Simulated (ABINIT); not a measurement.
# Li2HN (R3m): G0W0 with ABINIT, start to end, part 3 of 3

How does a plane-wave GW calculation on Li2HN (R3m) run from the first input to the gap?

ABINIT 10.8.3; PBEsol and many-body steps on it, plane waves. Known limits of the many-body steps: not at the basis limit; coarse k mesh.

So far. Step 4 (Empty states on the mesh, 4×4×4 mesh, 29 bands): On this mesh the gap is 2.408 eV. Step 5 (Screening, 4×4×4 mesh, 25 bands, screening to 87.1 eV): Local fields lower ε∞ by 12 %. On a Γ-centred mesh this coarse the value itself is usually too large, while a short band sum pulls it down.

### Step 6. Self-energy, 4×4×4 mesh, 25 bands, screening to 87.1 eV

The self-energy is evaluated for the states that the input lists, and the levels follow from it, in one-shot runs by the linearised quasiparticle equation.

This step: G0W0 on PBEsol, plane waves, norm-conserving pseudopotentials.

File run.abi:

```
acell 3*1.0 Angstrom
rprim 
  1.801550854310 1.040125870694 3.032341226900
  -1.801550854310 1.040125870694 3.032341226900
  0.000000000000 -2.080251741389 3.032341226900
ntypat 3
znucl 3 1 7
natom 4
typat 1 1 2 3
xred 
  0.282210000000 0.282210000000 0.282210000000
  0.747246000000 0.747246000000 0.747246000000
  0.088517000000 0.088517000000 0.088517000000
  0.975026000000 0.975026000000 0.975026000000
pp_dirpath "pseudos"
pseudos "Li.upf, H.upf, N.upf"
ecut 36
ngkpt 4 4 4
nshiftk 1
shiftk 0 0 0
kptopt 1
chksymbreak 0
istwfk *1
occopt 1
irdwfk 1
optdriver 4
nband 25
gwcalctyp 0
ecutsigx 36
symsigma 1
nkptgw 1
kptgw 
  0.0000000000 0.0000000000 0.0000000000
bdgw 
  5 8
ecuteps 3.2
irdscr 1
ppmodel 1
indata_prefix "in"
outdata_prefix "out"
tmpdata_prefix "tmp"
```

Command:

```bash
$ OMP_NUM_THREADS=1 mpirun -n 4 abinit run.abi > log
```

Numbers of over 12 decimals in the logs are rounded to 6 here.

The log of the run:

```text
.Version 10.8.3 of ABINIT. v10.8.2 released Aug 2026.

 Symmetries : space group R3 m (#160); Bravais hR (rhombohedral)
[... echo of the input left out ...]
== DATASET  1 ==================================================================
-   mpi_nproc: 4, omp_nthreads: 1 (-1 if OMP is not activated)

--- !DatasetInfo
iteration_state: {dtset: 1, }
dimensions: {natom: 4, nkpt: 13, mband: 25, nsppol: 1, nspinor: 1, nspden: 1, mpw: 2393, }
cutoff_energies: {ecut:  36.0, pawecutdg:  -1.0, }
electrons: {nelect:   1.20000000E+01, charge:   0.00000000E+00, occopt:   1.00000000E+00, tsmear:   1.00000000E-02, }

 SIGMA: Calculation of the GW corrections

 Based on a program developped by R.W. Godby, V. Olevano, G. Onida, and L. Reining.
 Incorporated in ABINIT by V. Olevano, G.-M. Rignanese, and M. Torrent.
.Using double precision arithmetic ; gwpc =  8

[... cell and pseudopotentials left out ...]
--------------------------------------------------------------------------------

 ==== K-mesh for the wavefunctions ====
 Number of points in the irreducible wedge :    13
[... list of points left out ...]
 Together with  6 symmetry operations and time-reversal symmetry
 yields    64 points in the full Brillouin Zone.

 ==== Q-mesh for screening function ====
 Number of points in the irreducible wedge :    13
[... list of points left out ...]
 Together with  6 symmetry operations and time-reversal symmetry
 yields    64 points in the full Brillouin Zone.

 vcoul_init : cutoff-mode = AUXILIARY_FUNCTION
 q-points for optical limit:   1
     1)      0.000010    0.000020    0.000030
 setmesh: FFT mesh size selected  =    40x   40x   40
          total number of points  =        64000

 Number of electrons calculated from density =   12.0000; Expected =   12.0000
 average of density, n =  0.052158
 r_s =    1.6603
 omega_plasma =   22.0301 [eV]

 === KS Band Gaps ===
  >>>> For spin  1
   Minimum direct gap =   2.4084 [eV], located at k-point      :   0.0000  0.0000  0.0000
   Fundamental gap    =   2.4084 [eV], Top of valence bands at :   0.0000  0.0000  0.0000
                                       Bottom of conduction at :   0.0000  0.0000  0.0000
 SIGMA fundamental parameters:
 PLASMON POLE MODEL  1
 number of plane-waves for SigmaX                 2373
 number of plane-waves for SigmaC and W             59
 number of plane-waves for wavefunctions          2373
 number of bands                                    25
 number of independent spin polarizations            1
 number of spinorial components                      1
 number of k-points in IBZ                          13
 number of q-points in IBZ                          13
 number of symmetry operations                       6
 number of k-points in BZ                           64
 number of q-points in BZ                           64
 number of frequencies for dSigma/dE                 9
 frequency step for dSigma/dE [eV]                0.25
 number of omega for Sigma on real axis              0
 max omega for Sigma on real axis  [eV]           0.00
 zcut for avoiding poles [eV]                     0.10

 EPSILON^-1 parameters (SCR file):
 dimension of the eps^-1 matrix on file             59
 dimension of the eps^-1 matrix used                59
 number of plane-waves for wavefunctions          2373
 number of bands                                    25
 number of q-points in IBZ                          13
 number of frequencies                               2
 number of real frequencies                          1
 number of imag frequencies                          1

 matrix elements of self-energy operator (all in [eV])

 Perturbative Calculation

--- !SelfEnergy_ee
iteration_state: {dtset: 1, }
kpoint     : [   0.000,    0.000,    0.000, ]
spin       : 1
KS_gap     :    2.408
QP_gap     :    3.882
Delta_QP_KS:    1.473
data: !SigmaeeData |
     Band     E0 <VxcDFT>   SigX SigC(E0)      Z dSigC/dE  Sig(E)    E-E0       E
        5   1.344 -15.942 -19.982   3.531   0.775  -0.290 -16.336  -0.394   0.950
        6   1.344 -15.942 -19.982   3.531   0.775  -0.290 -16.336  -0.394   0.950
        7   3.753 -10.253  -5.816  -3.122   0.821  -0.218  -9.174   1.079   4.831
        8   8.129  -9.332  -4.079  -3.476   0.827  -0.210  -7.864   1.468   9.596

== END DATASET(S) ==============================================================
================================================================================

 -outvars: echo values of variables after computation  --------
           etotal      0.0000000000E+00
            nband          25
             nkpt          13
          spgroup         160
 [... the other variables as echoed above ...]

 Calculation completed.
```

The job ended after 2.9 s (4 MPI ranks of Arm Neoverse V1, shared host; peak memory 0.12 GiB; 11 s of CPU time).

This step gave:

```
G0W0 gap on the points computed              : 3.881 eV
starting gap on the mesh                     : 2.408 eV
k of the valence top                         : 0, 0, 0
k of the conduction bottom                   : 0, 0, 0
Z at the valence top                         : 0.775
Z at the conduction bottom                   : 0.821
least direct G0W0 gap on the computed points : 3.881 eV
```

The gap on the mesh goes from 2.41 eV to 3.88 eV, a correction of +1.47 eV.

Limits: finite bands, cutoff and mesh; coarse k mesh. v1 is the top filled band, c1 the lowest empty one. The levels before and after the correction (eV, zero at the valence-band top of each column):

|  | conduction bottom | valence top |
| --- | --- | --- |
| Kohn-Sham | 2.41 | 0.00 |
| G0W0 | 3.88 | 0.00 |

|  | level | energy (eV) |
| --- | --- | --- |
| Kohn-Sham | Γ v2-v1 | 0.000 |
| Kohn-Sham | Γ c1 | 2.408 |
| Kohn-Sham | Γ c2 | 6.784 |
| G0W0 | Γ v2-v1 | 0.000 |
| G0W0 | Γ c1 | 3.881 |
| G0W0 | Γ c2 | 8.646 |

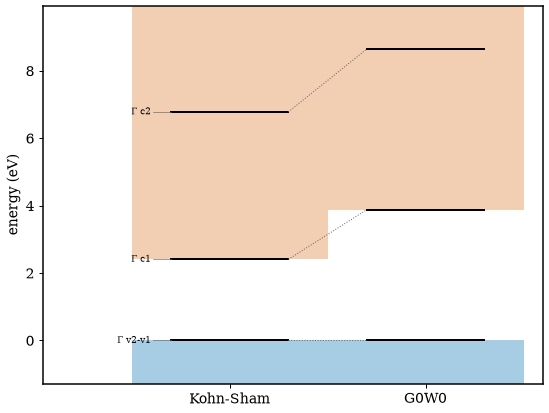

Levels before and after the correction. Shaded: valence and conduction bands.

### Step 7. Where the time went

Times are wall times on 4 MPI ranks of Arm Neoverse V1, shared host, good to a factor of about two.

| step | time | share | memory (GiB) |
| --- | --- | --- | --- |
| ground state | 21 s | 48 % | 0.33 |
| bands along the symmetry lines | 7.9 s | 18 % | 0.27 |
| empty states on the mesh | 6.3 s | 14 % | 0.25 |
| screening | 6.3 s | 14 % | 0.4 |
| self-energy | 2.9 s | 6 % | 0.12 |

### Step 8. Results

```yaml
pbesol_gap: 2.41 eV, direct
g0w0_gap_on_the_mesh: 3.88 eV
gw_settings: 4×4×4 mesh, 25 bands, screening to 87.1 eV, Godby-Needs plasmon pole
known_limits: not at the basis limit; coarse k mesh
```

What this shows: G0W0 moves the gap on the mesh from 2.41 eV to 3.88 eV (+1.47 eV), with Z of 0.78 and 0.82 at the edges. Local fields lower the RPA ε∞ on this mesh from 4.12 to 3.63; a Γ-centred mesh this coarse tends to raise both, most where the direct gap is narrow, while a short band sum lowers them. Only 1 of the mesh's irreducible points was corrected, so a valley elsewhere could overtake. The dearest step here is «ground state». Bands and cutoff are finite, so the gap is not at the basis limit. The miss can reach some tenths of an eV and take either sign; the mesh is an error of its own. In the G0W0 run levels were corrected at 1 k point alone, so a gap called «on the mesh» is the least over those, and an edge elsewhere would be missed. The 4×4×4 mesh is coarse for this cell, which bears on the long-range parts of exchange and screening.

[Paths, hosts, dates, memory and timing lines, banners, echoed tables and standing remarks are left out of the program output.]

[Logs are printed without paths, hosts, clocks, repeated set-up lines and the standing remarks that a program may print on its own settings, such as how far it seeks lower states.]

[Runs of the session that timed out or met a known fault of the program may be left out.]

[Hosts, paths, dates, database ids (printed as entryN), source tags and the programs' standing remarks are cut or masked in the printed files.]

[G0W0 gaps are taken among the corrected bands and points alone; a level outside them can change the order at an edge.]

[Where the unnamed code stands beside ABINIT at settings called matched, ABINIT's density can come from a denser mesh and the files from another edition; pairs whose starting gaps differed by over 0.03 eV were left out, so agreement reads better than it is.]
